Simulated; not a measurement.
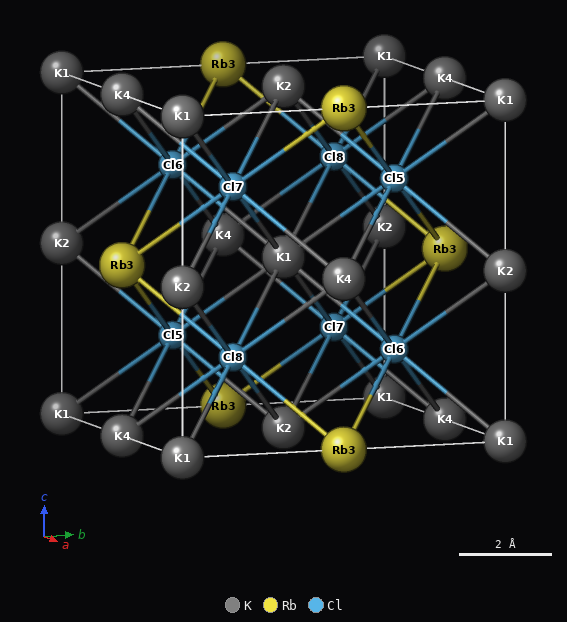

Figure 1. The structure (ball-and-stick view of the cell 2 times as large as that of the calculation, set on its symmetry axes, seen slightly off an axis; atoms are numbered from 1 in the order of the input).

**Single-point calculation, with input and output: K₃RbCl₄**

K₃RbCl₄ (Im-3m, 8 atoms in the cell), computed with DFT PBEsol, scalar-relativistic, plane waves, PAW, no spin polarisation.

The structure derives from a Materials Project entry. It belongs to a series of runs on one base structure; here: band edges sought over the zone. Figures and captions count atoms from 1; the log counts them from 0 in places.

## Output
```
Engine: dft, x86_64-unknown-linux-gnu
Pseudopotentials: kind: paw
Pseudopotential: K, paw, valence charge 9, recommended cutoff 420 eV (normal), K.paw
Pseudopotential: Rb, paw, valence charge 9, recommended cutoff 420 eV (normal), Rb.paw
Pseudopotential: Cl, paw, valence charge 7, recommended cutoff 420 eV (normal), Cl.paw
Functional definition: PBEsol
  exchange = pbesol_x
  correlation = pbesol_c
Crystal: 8 atoms, lattice volume = 215.672 Å³
Basis set: ecut = 420 eV, 4189 PW (Γ), exchange–correlation on 90×90×90 points (8 copies of the dense FFT grid, shifted against one another)
Bands: 40, of which v1, the nominal top of the filled ones, is band 32 counted from 1 (31 counted from 0)
Symmetry: 48 space group operations
Space group: Im-3m (ITA 229), of the structure as read, at distance tolerance 6.0e-5 Å
k-points: 8 of 64
Non-local potential: K, projectors of the file, l = 0: 3, l = 1: 2, l = 2: 2
Non-local potential: Rb, projectors of the file, l = 0: 3, l = 1: 2, l = 2: 2
Non-local potential: Cl, projectors of the file, l = 0: 2, l = 1: 2, l = 2: 2
PAW form: soft (Blöchl's): semilocal exchange-correlation on the pseudo side does not see the compensation charge
PAW frozen core: K, regenerated for the run's functional, and the local potential with it (the file was generated under x = pbe(κ = 0.804, μ = 0.2195149727645171), c = pbe(β = 0.06672455060314922))
PAW frozen core: Rb, regenerated for the run's functional, and the local potential with it (the file was generated under x = pbe(κ = 0.804, μ = 0.2195149727645171), c = pbe(β = 0.06672455060314922))
PAW frozen core: Cl, regenerated for the run's functional, and the local potential with it (the file was generated under x = pbe(κ = 0.804, μ = 0.2195149727645171), c = pbe(β = 0.06672455060314922))
PAW one-centre angular grid: K, 110 points (default); XC on 64 Gauss nodes
PAW one-centre angular grid: Rb, 110 points (default); XC on 64 Gauss nodes
PAW one-centre angular grid: Cl, 110 points (default); XC on 64 Gauss nodes
Initial density: read from a saved state, or passed on in memory by an earlier SCF of this step, an earlier step, the calling program or the single point that the run made first
Initial wavefunctions: pseudopotential atomic-orbital guess
Functional: x = pbesol(κ = 0.804, μ = 0.12345679012345678), c = pbesol(β = 0.046)
iter 1 solved again at ethr=3.13e-8 eV; its pass at ethr=3.10e-3 eV (dr2=2.00e-5 eV) is discarded
SCF iter   1: F=—  HF=-12023.472181 eV  |F-HF|=—  |Δ(HF+E_count)|=         —  Δρ=5.11e-7  dr2=5.03e-10  ethr=3.13e-8  ⟨swp⟩=4.4  Hψ=2742  notcnv=0
eigensolver tolerance schedule: the retry pair's looser diagonalisation over-reported the residual by 39833.54 of it (diagonalisation noise at 0.67 of the residual, at the tolerance the schedule requests for it); recorded, not acted on — ethr = c·dr2/N_el stays at c = 1.0e-1
preconditioner: auto → Resta (q_TF=auto, 2.228 Å⁻¹)  ε∞=2.8  [insulator: Δε(μ)=4.915 eV  Ē_g=14.038 eV  σ=0.020 eV  W_gap=1.00  n_scr=42 (ndim 8)  ℏωp=18.9 eV  f_vac=0.001  D(μ)=0.00/eV (n_scr^D=0)  ε∞_Penn≈2.8]
SCF iter   2: F=-12023.472181 eV  HF=-12023.472181 eV  |F-HF|=7.64e-11  |Δ(HF+E_count)|=   4.99e-9  Δρ=1.25e-7  dr2=4.10e-11  ethr=1.00e-12  ⟨swp⟩=8.5  Hψ=1434  notcnv=0
SCF 1 converged in 2 iterations: F = -12023.472181 eV  dr2 = 4.10e-11
  greatest PAW one-centre occupation: 0.986 electrons in one spin orbital (limit 2), on the K atom at site 1 (counted from 0), in its partial waves of l = 0
NSCF: frozen V_eff on 16 k-points
NSCF: frozen V_eff on 16 k-points
NSCF: frozen V_eff on 16 k-points
NSCF: frozen V_eff on 8 k-points
NSCF: frozen V_eff on 2 k-points
NSCF: frozen V_eff on 2 k-points
NSCF: frozen V_eff on 2 k-points
NSCF: frozen V_eff on 2 k-points
NSCF: frozen V_eff on 3 k-points
SCF converged after 2 iterations
Free energy (F): -12023.472181 eV
Harris-Foulkes:  -12023.472181 eV  (|F-HF|=7.64e-11)
Internal energy: -12023.472181 eV  (E = F + TS)
E sigma→0 (E₀):  -12023.472181 eV
Fermi energy:    5.203932 eV
--- Per-component energies (eV) ---
  E_band       = -413.976660
  E_kinetic    = 1600.935312
  E_local      = -2877.344093  (includes V_loc(G=0)·N_el)
  E_nonlocal   = 330.828801
  E_hartree    = 881.990243
  E_xc         = -956.727821
  E_vxc        = -1116.984515  (∫ρ·V_xc dr)
  E_paw        = -7421.834112  (= ΣΔE_a)
  E_vpaw       = -115.392962  (= ΣTr[D̂ρ^β])
  E_aug_tail   = 0.000363  (compensation charges beyond the density's cutoff)
  E_ewald      = -3582.081928
  E_core_change = 0.761055  (= ΣΔE_core)
  E_smearing   = -0.000000  (= −TS)
  E_closure    = 0.000000  (closes the sum)
  Σ components = -12023.472181   (vs F -12023.472181, Δ=0.00e0)
--- Forces (eV/Å), atoms counted from 1 ---
  atom   1  K      0.00000000     0.00000000     0.00000000
  atom   2  K      0.00000000    -0.00000000     0.00000000
  atom   3  Rb     0.00000000     0.00000000     0.00000000
  atom   4  K      0.00000000    -0.00000000     0.00000000
  atom   5  Cl     0.00000000    -0.00000000    -0.00000000
  atom   6  Cl     0.00000000    -0.00000000     0.00000000
  atom   7  Cl     0.00000000     0.00000000    -0.00000000
  atom   8  Cl     0.00000000     0.00000000     0.00000000
  max |Σ_I F_I| component: 1.08e-28 eV/Å
--- Stress (GPa, compression-positive) ---
        0.054422       0.000000       0.000000
        0.000000       0.054422      -0.000000
        0.000000       0.000000       0.054422
  P = ⅓ Tr σ = 0.0544 GPa (0.544 kbar)
--- Band table (eV; the first three rows and the last of 8) ---
  k-point 0: bands = ["-25.0637", "-25.0286", "-25.0286", "-21.4492", "-9.8863", "-9.5961", "-9.5961", "-9.5961", "-8.7841", "-8.7841", "-8.7841", "-8.6568", "-8.6568", "-8.6568", "-8.4824", "-8.4824", "-8.4824", "-5.6819", "-5.6819", "-5.6819", "1.4461", "1.4461", "1.4461", "1.6338", "1.6338", "1.6338", "2.5623", "2.5623", "2.5623", "2.7214", "2.7463", "2.7463", "7.6615", "8.6817", "8.6817", "9.0462", "9.0462", "9.0891", "9.8753", "9.8753"]
  k-point 1: bands = ["-25.0590", "-25.0329", "-25.0287", "-21.4491", "-9.9171", "-9.7403", "-9.6640", "-9.6427", "-8.7394", "-8.6963", "-8.6897", "-8.6460", "-8.6076", "-8.5627", "-8.5230", "-8.4817", "-8.4691", "-5.6960", "-5.6403", "-5.6094", "1.3605", "1.4051", "1.5015", "1.5592", "1.6808", "1.6836", "2.1414", "2.3654", "2.4461", "2.4619", "2.5517", "2.6709", "8.3880", "9.1620", "9.2402", "9.4138", "9.6048", "9.6362", "10.1185", "10.4060"]
  k-point 2: bands = ["-25.0514", "-25.0402", "-25.0289", "-21.4491", "-9.9179", "-9.8835", "-9.7214", "-9.6849", "-8.6544", "-8.6371", "-8.6237", "-8.6187", "-8.6017", "-8.5619", "-8.5075", "-8.4822", "-8.4195", "-5.7103", "-5.5974", "-5.5340", "1.2405", "1.3278", "1.5888", "1.5946", "1.7953", "1.8357", "1.8969", "2.0247", "2.0468", "2.1224", "2.5567", "2.5837", "9.5268", "9.5877", "9.8953", "10.0974", "10.3742", "10.5207", "10.7862", "11.0588"]
  k-point 7: bands = ["-25.0508", "-25.0508", "-25.0185", "-21.4482", "-10.0451", "-10.0451", "-10.0451", "-9.4321", "-8.6585", "-8.6585", "-8.6585", "-8.4797", "-8.4797", "-8.4797", "-8.3998", "-8.3998", "-8.3998", "-5.5207", "-5.5207", "-5.5207", "0.7943", "0.7943", "0.8744", "1.2543", "1.2543", "1.2543", "2.4793", "2.4793", "2.4793", "2.5062", "2.5062", "2.5062", "10.4743", "10.4743", "10.5773", "10.6731", "10.6731", "10.6731", "11.1248", "11.1248"]
```

The run was set up as follows.

## Input
```yaml
crystal:
  lattice:
    - [-3.7778515702, 3.7778515702, 3.7778515702]
    - [3.7778515702, -3.7778515702, 3.7778515702]
    - [3.7778515702, 3.7778515702, -3.7778515702]
  atoms:
    - { symbol: K, position: [0.0, 0.0, 0.0] }
    - { symbol: K, position: [0.5, 0.5, 0.0] }
    - { symbol: Rb, position: [0.5, 0.0, 0.5] }
    - { symbol: K, position: [0.0, 0.5, 0.5] }
    - { symbol: Cl, position: [0.5, 0.5, 0.5] }
    - { symbol: Cl, position: [0.0, 0.0, 0.5] }
    - { symbol: Cl, position: [0.0, 0.5, 0.0] }
    - { symbol: Cl, position: [0.5, 0.0, 0.0] }
basis:
  ecutwfc: 420
kpoints:
  mp_grid: { grid: [4, 4, 4] }
  band_path: { path: [VBM, CBM], npoints: 2 }
hamiltonian:
  xc: pbesol
scf:
  occupations: { method: gaussian, width: 0.02 }
output:
  forces: true
  stress: true
  eigenvalues: true
checkpoint:
  read: start.run
  write: ck
  compress: false
  write_wavefunctions: false
  write_every: 100000
```

Command:
```bash
dft run input.yaml --threads 1 --pin off --max-ram 2560MiB --backend cpu --events-out ev --progress --plain --runs-dir out
```

## Results in brief

```csv
quantity,value
outcome,converged
space group (tolerance 0.01 Å),Im-3m (229)
electrons treated,64
free energy,−12023.4722 eV
Fermi energy,5.204 eV
gap on the k-point mesh,4.92 eV
gap on the band path,4.92 eV
pressure,0.05 GPa
largest force (length of the vector),under 0.001 eV/Å
hardware,"1 thread of Intel Xeon (Sapphire Rapids), 64 GiB of memory available, shared host"
wall time,16 s
peak memory,0.47 GiB
```
